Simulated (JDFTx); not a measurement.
# Band-structure run of WC

The run: band-structure run of WC (P-6m2, 2 atoms in the cell). Method and program: Kohn-Sham DFT of a periodic cell, LDA, SG15-PBE-1.2, no spin polarisation (JDFTx 1.7.0 (patched build)).

The structure derives from an entry of the Crystallography Open Database.

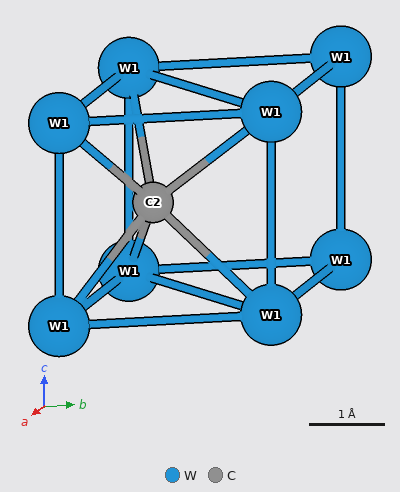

Figure 1. The input geometry (ball-and-stick view of the cell of the calculation, seen slightly off an axis; atoms are numbered from 1 in the order of the input). An atom can appear more than once, as a periodic image. Near neighbours in the periodic cell (some may lie outside the picture): W has 6 C at 2.20 Å and 8 W at 2.84 to 2.91 Å; C has 6 W at 2.20 Å.

**Key numbers**

- outcome: converged
- space group (tolerance 0.01 Å): P-6m2 (187)
- electrons treated: 32
- gap on the band path: 0.00 eV
- hardware: 1 thread of Intel Xeon (Granite Rapids), 32 GiB of memory available, shared host
- wall time: 18 s
- peak memory: 0.09 GiB

**Remarks**

Notes on the run: WARNING: this pseudopotential is for another kind of functional than that of the calculation, 'lda-PW'. Points of doubt noted for this run: coarse mesh. Spin–orbit coupling is left out, which matters for W. The k-point mesh is coarse for a cell of this size, so the results may not be converged.

**Input**
```
lattice \
    5.4924889812    -2.7462444906     0.0000000000 \
    0.0000000000     4.7566349877     0.0000000000 \
    0.0000000000     0.0000000000     5.3603971251
coords-type Cartesian
ion W      0.0000000000     0.0000000000     0.0000000000 1
ion C      2.7462444909     1.5855449958     2.6801985626 1

ion-species pseudo/W.upf
ion-species pseudo/C.upf
elec-cutoff 50 400
elec-ex-corr lda-PW
elec-smearing Fermi 0.0018374661
elec-n-bands 23
electronic-minimize nIterations 30 energyDiffThreshold 1e-06
davidson-band-ratio 1.3
forces-output-coords Cartesian
include path.kpoints
symmetries none
fix-electron-density run.$VAR

dump-name bands.$VAR
dump End Ecomponents EigStats BandEigs Kpoints Forces
```

**File path.kpoints**
```
kpoint +0.0000000000 +0.0000000000 +0.0000000000 0.020000000000
kpoint +0.1000000000 +0.0000000000 +0.0000000000 0.020000000000
kpoint +0.2000000000 +0.0000000000 +0.0000000000 0.020000000000
kpoint +0.3000000000 +0.0000000000 +0.0000000000 0.020000000000
kpoint +0.4000000000 +0.0000000000 +0.0000000000 0.020000000000
kpoint +0.5000000000 +0.0000000000 +0.0000000000 0.020000000000
kpoint +0.4444444444 +0.1111111111 +0.0000000000 0.020000000000
kpoint +0.3888888889 +0.2222222222 +0.0000000000 0.020000000000
kpoint +0.3333333333 +0.3333333333 +0.0000000000 0.020000000000
kpoint +0.2777777778 +0.2777777778 +0.0000000000 0.020000000000
kpoint +0.2222222222 +0.2222222222 +0.0000000000 0.020000000000
kpoint +0.1666666667 +0.1666666667 +0.0000000000 0.020000000000
kpoint +0.1111111111 +0.1111111111 +0.0000000000 0.020000000000
kpoint +0.0555555556 +0.0555555556 +0.0000000000 0.020000000000
kpoint +0.0000000000 +0.0000000000 +0.0000000000 0.020000000000
kpoint +0.0000000000 +0.0000000000 +0.1000000000 0.020000000000
kpoint +0.0000000000 +0.0000000000 +0.2000000000 0.020000000000
kpoint +0.0000000000 +0.0000000000 +0.3000000000 0.020000000000
kpoint +0.0000000000 +0.0000000000 +0.4000000000 0.020000000000
kpoint +0.0000000000 +0.0000000000 +0.5000000000 0.020000000000
kpoint +0.0833333333 +0.0000000000 +0.5000000000 0.020000000000
kpoint +0.1666666667 +0.0000000000 +0.5000000000 0.020000000000
kpoint +0.2500000000 +0.0000000000 +0.5000000000 0.020000000000
kpoint +0.3333333333 +0.0000000000 +0.5000000000 0.020000000000
kpoint +0.4166666667 +0.0000000000 +0.5000000000 0.020000000000
kpoint +0.5000000000 +0.0000000000 +0.5000000000 0.020000000000
kpoint +0.4444444444 +0.1111111111 +0.5000000000 0.020000000000
kpoint +0.3888888889 +0.2222222222 +0.5000000000 0.020000000000
kpoint +0.3333333333 +0.3333333333 +0.5000000000 0.020000000000
kpoint +0.2916666667 +0.2916666667 +0.5000000000 0.020000000000
kpoint +0.2500000000 +0.2500000000 +0.5000000000 0.020000000000
kpoint +0.2083333333 +0.2083333333 +0.5000000000 0.020000000000
kpoint +0.1666666667 +0.1666666667 +0.5000000000 0.020000000000
kpoint +0.1250000000 +0.1250000000 +0.5000000000 0.020000000000
kpoint +0.0833333333 +0.0833333333 +0.5000000000 0.020000000000
kpoint +0.0416666667 +0.0416666667 +0.5000000000 0.020000000000
kpoint +0.0000000000 +0.0000000000 +0.5000000000 0.020000000000
kpoint +0.5000000000 +0.0000000000 +0.5000000000 0.020000000000
kpoint +0.5000000000 +0.0000000000 +0.4000000000 0.020000000000
kpoint +0.5000000000 +0.0000000000 +0.3000000000 0.020000000000
kpoint +0.5000000000 +0.0000000000 +0.2000000000 0.020000000000
kpoint +0.5000000000 +0.0000000000 +0.1000000000 0.020000000000
kpoint +0.5000000000 +0.0000000000 +0.0000000000 0.020000000000
kpoint +0.3333333333 +0.3333333333 +0.0000000000 0.020000000000
kpoint +0.3333333333 +0.3333333333 +0.0833333333 0.020000000000
kpoint +0.3333333333 +0.3333333333 +0.1666666667 0.020000000000
kpoint +0.3333333333 +0.3333333333 +0.2500000000 0.020000000000
kpoint +0.3333333333 +0.3333333333 +0.3333333333 0.020000000000
kpoint +0.3333333333 +0.3333333333 +0.4166666667 0.020000000000
kpoint +0.3333333333 +0.3333333333 +0.5000000000 0.020000000000
```

Run as:
```bash
jdftx -c 1 -i bands.in -o bands.out
```

**Output**
```
*************** JDFTx 1.7.0 (patched build) ***************

Input parsed successfully to the following command list (including defaults):
[... the input with its defaults ...]

---------- Initializing the Grid ----------
R =
[      5.49249     -2.74624            0  ]
[            0      4.75663            0  ]
[            0            0       5.3604  ]
unit cell volume = 140.044
G =
[    1.14396   0.660465         -0  ]
[          0    1.32093          0  ]
[          0         -0    1.17215  ]
Minimum fftbox size, Smin = [  52  52  52  ]
Chosen fftbox size, S = [  54  54  54  ]

---------- Initializing tighter grid for wavefunction operations ----------
R =
[      5.49249     -2.74624            0  ]
[            0      4.75663            0  ]
[            0            0       5.3604  ]
unit cell volume = 140.044
G =
[    1.14396   0.660465         -0  ]
[          0    1.32093          0  ]
[          0         -0    1.17215  ]
Minimum fftbox size, Smin = [  36  36  36  ]
Chosen fftbox size, S = [  36  36  36  ]

---------- Exchange Correlation functional ----------
Initalized Slater LDA exchange.
Initalized Perdew-Wang LDA correlation.

---------- Setting up pseudopotentials ----------
Width of ionic core gaussian charges (only for fluid interactions / plotting) set to 0

Reading pseudopotential file 'pseudo/W.upf':
  'W' pseudopotential, 'PBE' functional
  WARNING: this pseudopotential is for another kind of functional than that of the calculation, 'lda-PW'.
  Generated using ONCVPSP code by D. R. Hamann
  28 valence electrons, 0 orbitals, 8 projectors, 602 radial grid points, with lMax = 3
  Core radius for overlap checks: 2.72 bohrs.

Reading pseudopotential file 'pseudo/C.upf':
  'C' pseudopotential, 'PBE' functional
  WARNING: this pseudopotential is for another kind of functional than that of the calculation, 'lda-PW'.
  Generated using ONCVPSP code by D. R. Hamann
  4 valence electrons, 0 orbitals, 4 projectors, 602 radial grid points, with lMax = 1
  Core radius for overlap checks: 1.23 bohrs.

Initialized 2 species with 2 total atoms.

Folded 50 k-points by 1x1x1 to 50 k-points.

---------- Setting up k-points, bands, fillings ----------
No reducable k-points.
Computing the number of bands and number of electrons
Calculating initial fillings.
nElectrons:  32.000000   nBands: 23   nStates: 50

----- Setting up reduced wavefunction bases (one per k-point) -----
average nbasis = 2363.500 , ideal nbasis = 2364.912

---------- Setting up ewald sum ----------
Optimum gaussian width for ewald sums = 1.845697 bohr.
Real space sum over 1331 unit cells with max indices [  5  5  5  ]
Reciprocal space sum over 2197 terms with max indices [  6  6  6  ]

---------- Allocating electronic variables ----------
Reading n from file 'run.n' ... done
Initializing wave functions:  (No orbitals for LCAO)  bandwidth-limited random numbers

----------- Band structure minimization -------------
Minimization will be done independently for each quantum number.

---- Minimization of quantum number:     0  [ +0.0000000 +0.0000000 +0.0000000 ]  0.040000000 ----
BandDavidson: Iter:   0  Eband: +1.325834771024960
BandDavidson: Iter:   1  Eband: +0.894325304782125  dEband: -4.315095e-01
BandDavidson: Iter:   2  Eband: +0.644406833889996  dEband: -2.499185e-01
BandDavidson: Iter:   3  Eband: +0.542271990519696  dEband: -1.021348e-01
[... 741 lines of inner loops ...]
BandDavidson: Iter:  10  Eband: +0.511209491490608  dEband: -1.989676e-06
BandDavidson: Iter:  11  Eband: +0.511209094751275  dEband: -3.967393e-07
BandDavidson: Converged (dEband<1.000000e-06)
	FillingsUpdate:  mu: +1.114263068  nElectrons: 32.000000
WARNING: these k-points are no uniform mesh, so that mu and the fillings of partly filled bands are only those of these points: take mu from the calculation that made the density or potential.

Dumping 'bands.eigStats' ...
	eMin: -1.608553 at state 0 ( [ +0.000000 +0.000000 +0.000000 ] spin 0 )
	HOMO: +1.113513 at state 9 ( [ +0.277778 +0.277778 +0.000000 ] spin 0 )
	mu  : +1.114263
	LUMO: +1.115372 at state 7 ( [ +0.388889 +0.222222 +0.000000 ] spin 0 )
	eMax: +1.824042 at state 17 ( [ +0.000000 +0.000000 +0.300000 ] spin 0 )
	HOMO-LUMO gap: +0.001859
	Optical gap  : +0.024658 at state 9 ( [ +0.277778 +0.277778 +0.000000 ] spin 0 )
Done!
```
